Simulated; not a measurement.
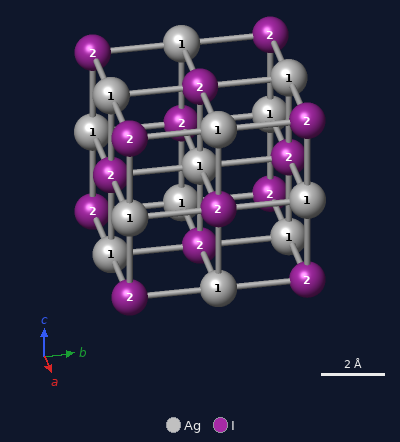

**Figure 1.** The structure as given in the input (ball-and-stick view of the cell 4 times as large as that of the calculation, set on its symmetry axes, seen at an oblique angle; atoms are numbered from 1 in the order of the input). Near neighbours in the crystal (not all of them lie inside the picture): Ag has 6 I at 2.89 Å; I has 6 Ag at 2.89 Å.

**Phonon calculation, with input and output: AgI**

AgI (Fm-3m, 2 atoms in the cell), computed with DFT, LDA, PAW with the program's default frozen-core files, scalar-relativistic; harmonic phonons by finite displacements, no spin polarisation.

The structure derives from an entry of the Crystallography Open Database. It belongs to a series of runs on one base structure; here: zone-centre phonons by PAW under 4 GPa. Figures and captions count atoms from 1; the log counts them from 0 in places.

### Input file
```yaml
crystal:
  lattice:
    - [2.89050388876, 2.89050388876, 0.0]
    - [-2.89050388876, 2.89050388876, 0.0]
    - [0.0, 2.89050388876, 2.89050388876]
  atoms:
    - { symbol: Ag, position: [0.5, 0.5, 0.0] }
    - { symbol: I, position: [0.0, 0.0, 0.0] }
kpoints:
  mp_grid: { grid: [12, 12, 12] }
scf:
  occupations: { method: fixed }
hamiltonian:
  xc: lda
  pseudopotentials: { kind: paw }
phonons:
  supercell: [1, 1, 1]
```

Hardware: 1 thread of Intel Xeon (Sapphire Rapids), 32 GiB of memory available, shared host.

Launched with:
```bash
dft run input.yaml --threads 1 --pin off --max-ram 3072MiB --backend cpu --events-out ev --progress --plain --runs-dir out
```

### The program's output
```
Engine: dft, x86_64-unknown-linux-gnu
Pseudopotentials: kind: paw
Pseudopotential: Ag, paw, valence charge 19, recommended cutoff 420 eV (normal), Ag.paw
Pseudopotential: I, paw, valence charge 17, recommended cutoff 420 eV (normal), I.paw
Functional definition: SPW92
  exchange = slater_x
  correlation = pw_c
Crystal: 2 atoms, lattice volume = 48.300 Å³
Basis set: ecut = 420 eV, 941 PW (Γ)
Bands: 22, of which v1, the nominal top of the filled ones, is band 18 counted from 1 (17 counted from 0)
Symmetry: 48 space group operations
k-points: 72 of 1728
Non-local potential: Ag, projectors of the file, l = 0: 3, l = 1: 2, l = 2: 2, l = 3: 1
Non-local potential: I, projectors of the file, l = 0: 2, l = 1: 2, l = 2: 2, l = 3: 2
PAW form: soft (Blöchl's): semilocal exchange-correlation on the pseudo side does not see the compensation charge
PAW frozen core: Ag, regenerated for the run's functional, and the local potential with it (the file was generated under x = pbe(κ = 0.804, μ = 0.2195149727645171), c = pbe(β = 0.06672455060314922))
PAW frozen core: I, regenerated for the run's functional, and the local potential with it (the file was generated under x = pbe(κ = 0.804, μ = 0.2195149727645171), c = pbe(β = 0.06672455060314922))
PAW one-centre angular grid: Ag, 590 points (default); XC on 64 Gauss nodes
PAW one-centre angular grid: I, 590 points (default); XC on 64 Gauss nodes
Initial density: superposition of atomic densities (neutral atoms: chi_scale 0, normalization atom), corrected by the library's trained network
Initial wavefunctions: pseudopotential atomic-orbital guess
Functional: x = slater, c = lda
SCF iter   1: F=—  HF=-14814.209990 eV  |F-HF|=—  |Δ(HF+E_count)|=         —  Δρ=8.68e-3  dr2=2.65e-2  ethr=1.77e-3  ⟨swp⟩=4.8  Hψ=6200  notcnv=0  defer=138
preconditioner: auto → none  [insulator: Δε(μ)=0.192 eV  Ē_g=10.276 eV  n_scr=14 (ndim 8)  ℏωp=22.7 eV  f_vac=0.024  ε∞_Penn≈5.9]
SCF iter   2: F=—  HF=-14814.202786 eV  |F-HF|=—  |Δ(HF+E_count)|=   7.20e-3  Δρ=4.26e-3  dr2=5.99e-3  ethr=7.35e-5  ⟨swp⟩=2.8  Hψ=3594  notcnv=0  defer=139
SCF iter   3: F=—  HF=-14814.201148 eV  |F-HF|=—  |Δ(HF+E_count)|=   1.64e-3  Δρ=1.77e-3  dr2=5.34e-4  ethr=1.66e-5  ⟨swp⟩=2.9  Hψ=3159  notcnv=0  defer=139
SCF iter   4: F=—  HF=-14814.201066 eV  |F-HF|=—  |Δ(HF+E_count)|=   8.13e-5  Δρ=5.02e-4  dr2=4.05e-5  ethr=1.48e-6  ⟨swp⟩=2.0  Hψ=1838  notcnv=0  defer=139
SCF iter   5: F=—  HF=-14814.201060 eV  |F-HF|=—  |Δ(HF+E_count)|=   6.07e-6  Δρ=2.76e-5  dr2=3.04e-7  ethr=1.12e-7  ⟨swp⟩=1.0  Hψ=1584  notcnv=0  defer=136
SCF iter   6: F=—  HF=-14814.201077 eV  |F-HF|=—  |Δ(HF+E_count)|=   1.65e-5  Δρ=7.19e-6  dr2=3.59e-8  ethr=8.44e-10  ⟨swp⟩=2.1  Hψ=2302  notcnv=0  defer=135
SCF iter   7: F=—  HF=-14814.201077 eV  |F-HF|=—  |Δ(HF+E_count)|=   1.16e-8  Δρ=7.75e-7  dr2=2.64e-10  ethr=9.98e-11  ⟨swp⟩=2.0  Hψ=2159  notcnv=0  defer=135
SCF iter   8: F=-14814.201077 eV  HF=-14814.201077 eV  |F-HF|=1.82e-12  |Δ(HF+E_count)|=  1.02e-10  Δρ=1.37e-7  dr2=6.49e-12  ethr=1.00e-12  ⟨swp⟩=8.7  Hψ=8014  notcnv=0
SCF 1 converged in 8 iterations: F = -14814.201077 eV  dr2 = 6.49e-12
  greatest PAW one-centre occupation: 1.002 electrons in one spin orbital (limit 2), on the Ag atom at site 0 (counted from 0), in its partial waves of l = 0
Symmetry: 8 space group operations
k-points: 163 of 1728 (time reversal used)
Initial density: handed on by an earlier stage of this run
Initial wavefunctions: those handed on with the density
iter 1 solved again at ethr=4.16e-8 eV; its pass at ethr=3.10e-3 eV (dr2=1.50e-5 eV) is discarded
SCF iter   1: F=—  HF=-14814.201063 eV  |F-HF|=—  |Δ(HF+E_count)|=         —  Δρ=1.36e-4  dr2=7.42e-6  ethr=4.16e-8  ⟨swp⟩=2.6  Hψ=16418  notcnv=0  defer=315
preconditioner: auto → none  [insulator: Δε(μ)=0.258 eV  Ē_g=10.347 eV  n_scr=14 (ndim 8)  ℏωp=22.7 eV  f_vac=0.019  ε∞_Penn≈5.8]
SCF iter   2: F=—  HF=-14814.201064 eV  |F-HF|=—  |Δ(HF+E_count)|=   1.48e-6  Δρ=3.96e-5  dr2=2.52e-7  ethr=2.06e-8  ⟨swp⟩=2.0  Hψ=5863  notcnv=0  defer=211
SCF iter   3: F=—  HF=-14814.201071 eV  |F-HF|=—  |Δ(HF+E_count)|=   6.60e-6  Δρ=2.04e-5  dr2=3.85e-8  ethr=7.01e-10  ⟨swp⟩=2.1  Hψ=5668  notcnv=0  defer=192
SCF iter   4: F=—  HF=-14814.201071 eV  |F-HF|=—  |Δ(HF+E_count)|=   2.11e-8  Δρ=4.90e-6  dr2=5.08e-9  ethr=1.07e-10  ⟨swp⟩=2.1  Hψ=5690  notcnv=0  defer=192
SCF iter   5: F=—  HF=-14814.201071 eV  |F-HF|=—  |Δ(HF+E_count)|=  2.66e-10  Δρ=1.00e-6  dr2=1.69e-10  ethr=1.41e-11  ⟨swp⟩=2.0  Hψ=5053  notcnv=0  defer=192
SCF iter   6: F=—  HF=-14814.201071 eV  |F-HF|=—  |Δ(HF+E_count)|=  7.28e-12  Δρ=3.07e-7  dr2=4.43e-11  ethr=1.00e-12  ⟨swp⟩=2.3  Hψ=5066  notcnv=0  defer=192
SCF iter   7: F=-14814.201071 eV  HF=-14814.201071 eV  |F-HF|=5.46e-12  |Δ(HF+E_count)|=  1.09e-11  Δρ=5.46e-8  dr2=1.24e-12  ethr=1.00e-12  ⟨swp⟩=5.0  Hψ=16240  notcnv=0
SCF 2 converged in 7 iterations: F = -14814.201071 eV  dr2 = 1.24e-12
iter 1 solved again at ethr=1.23e-7 eV; its pass at ethr=3.10e-3 eV (dr2=4.44e-5 eV) is discarded
SCF iter   1: F=—  HF=-14814.201064 eV  |F-HF|=—  |Δ(HF+E_count)|=         —  Δρ=1.34e-4  dr2=8.49e-6  ethr=1.23e-7  ⟨swp⟩=3.0  Hψ=17846  notcnv=0  defer=310
SCF iter   2: F=—  HF=-14814.201065 eV  |F-HF|=—  |Δ(HF+E_count)|=   3.27e-7  Δρ=3.26e-5  dr2=1.91e-7  ethr=2.36e-8  ⟨swp⟩=2.0  Hψ=5253  notcnv=0  defer=203
SCF iter   3: F=—  HF=-14814.201071 eV  |F-HF|=—  |Δ(HF+E_count)|=   6.00e-6  Δρ=1.72e-5  dr2=2.89e-8  ethr=5.31e-10  ⟨swp⟩=2.1  Hψ=5878  notcnv=0  defer=205
SCF iter   4: F=—  HF=-14814.201071 eV  |F-HF|=—  |Δ(HF+E_count)|=   1.49e-8  Δρ=3.57e-6  dr2=4.13e-9  ethr=8.02e-11  ⟨swp⟩=2.4  Hψ=6294  notcnv=0  defer=204
SCF iter   5: F=—  HF=-14814.201071 eV  |F-HF|=—  |Δ(HF+E_count)|=   1.18e-9  Δρ=4.51e-7  dr2=3.23e-11  ethr=1.15e-11  ⟨swp⟩=2.0  Hψ=5864  notcnv=0  defer=204
SCF iter   6: F=—  HF=-14814.201071 eV  |F-HF|=—  |Δ(HF+E_count)|=  3.64e-12  Δρ=2.30e-7  dr2=2.52e-11  ethr=1.00e-12  ⟨swp⟩=6.0  Hψ=15667  notcnv=0
SCF iter   7: F=-14814.201071 eV  HF=-14814.201071 eV  |F-HF|=1.82e-12  |Δ(HF+E_count)|=  9.09e-12  Δρ=3.21e-8  dr2=2.30e-13  ethr=1.00e-12  ⟨swp⟩=4.9  Hψ=15527  notcnv=0
SCF 3 converged in 7 iterations: F = -14814.201071 eV  dr2 = 2.30e-13
SCF converged after 8 iterations
Free energy (F): -14814.201077 eV
Harris-Foulkes:  -14814.201077 eV  (|F-HF|=1.82e-12)
Internal energy: -14814.201077 eV  (E = F + TS)
E sigma→0 (E₀):  -14814.201077 eV
Fermi energy:    12.180896 eV
--- Per-component energies (eV) ---
  E_band       = -612.373108
  E_kinetic    = 721.141922
  E_local      = -4279.010608  (includes V_loc(G=0)·N_el)
  E_nonlocal   = 3.356634
  E_hartree    = 2071.195128
  E_xc         = -311.550999
  E_vxc        = -364.013635  (∫ρ·V_xc dr)
  E_paw        = -8432.527542  (= ΣΔE_a)
  E_vpaw       = -836.238157  (= ΣTr[D̂ρ^β])
  E_aug_tail   = 0.000313  (compensation charges beyond the density's cutoff)
  E_ewald      = -4588.311947
  E_core_change = 1.506023  (= ΣΔE_core)
  E_smearing   = -0.000000  (= −TS)
  E_closure    = 0.000000  (closes the sum)
  Σ components = -14814.201077   (vs F -14814.201077, Δ=0.00e0)
--- Forces (eV/Å), atoms counted from 1 ---
  atom   1  Ag     0.00000000    -0.00000000    -0.00000000
  atom   2  I      0.00000000     0.00000000    -0.00000000
  max |Σ_I F_I| component: 7.08e-29 eV/Å
--- Band table (eV; the first three rows and the last of 72) ---
  k-point 0: bands = ["-79.0041", "-42.5878", "-42.5878", "-42.5878", "-33.1675", "-33.1675", "-33.1631", "-33.1631", "-33.1631", "-2.0822", "8.0319", "8.0319", "8.0781", "8.0781", "8.0781", "10.3328", "10.3328", "10.3328", "13.1915", "20.2560", "20.2560", "20.2560"]
  k-point 1: bands = ["-79.0041", "-42.5879", "-42.5878", "-42.5878", "-33.1675", "-33.1674", "-33.1632", "-33.1630", "-33.1630", "-2.0138", "7.7447", "8.0434", "8.0567", "8.0580", "8.0580", "10.1662", "10.3014", "10.3014", "13.9262", "19.3791", "19.9849", "20.0359"]
  k-point 2: bands = ["-79.0040", "-42.5883", "-42.5880", "-42.5880", "-33.1673", "-33.1673", "-33.1632", "-33.1628", "-33.1628", "-1.8264", "7.1355", "7.9986", "8.0254", "8.0254", "8.0748", "9.9986", "10.1759", "10.1759", "15.2997", "18.0005", "18.5814", "19.9462"]
  k-point 71: bands = ["-79.0040", "-42.5889", "-42.5889", "-42.5886", "-33.1676", "-33.1667", "-33.1626", "-33.1626", "-33.1617", "-1.0171", "6.8751", "7.1468", "7.1468", "8.5307", "8.7256", "8.8426", "8.8426", "9.4675", "15.3968", "17.9059", "19.0132", "19.0132"]
--- Phonons: 2 displaced members + reference (amplitude 0.0025 Å, Σ member SCF iterations 14) ---
  symmetry images taken by strict's conditions (phonons.symmetry_images: auto; settled by no image being taken that strict refuses); asymmetry of the core-correction force 1.3e-14 eV/Å at the most on a site, 1.6e-14 eV/Å summed over every site of the supercell
  ASR residual: 1.166e-4 → 0.000e0 eV/Å²; symmetrization residual: 4.826e-5 eV/Å²
  largest component of a force at the reference: 7.2e-29 eV/Å
  ASR residual per site (eV/Å²): 6.38e-6 1.17e-4
  Γ frequencies (cm⁻¹): 0.00 0.00 0.00 95.29 95.29 95.29
  density of states and harmonic sums: on the 18×18×21 q-mesh, interpolated from the force constants of a 1×1×1 supercell (no non-analytic term)
  largest difference from the sums on the solved wave vectors: F 7.24e-1 eV, S 9.83e-4 and C_V 2.58e-4 eV/K
  zero-point energy: 0.024411 eV/cell   skipped modes (ω ≤ 0): 3   left out of the sums: 7.35e-5 of the cell's modes: C_V's classical limit lies that fraction below 3 k_B per atom; for a crystal, a wire or a layer, F and S can be off by more, and a phonons.interpolated_qmesh denser along its periods is the remedy for the sampling
```

### Results in brief

- outcome: converged
- space group (tolerance 0.01 Å): Fm-3m (225)
- electrons treated: 36
- free energy: −14814.2011 eV
- Fermi energy: 12.181 eV
- largest force (length of the vector): under 0.001 eV/Å
- wall time: 19 s
- peak memory: 0.51 GiB

Warnings of the run: filled and empty bands overlap.
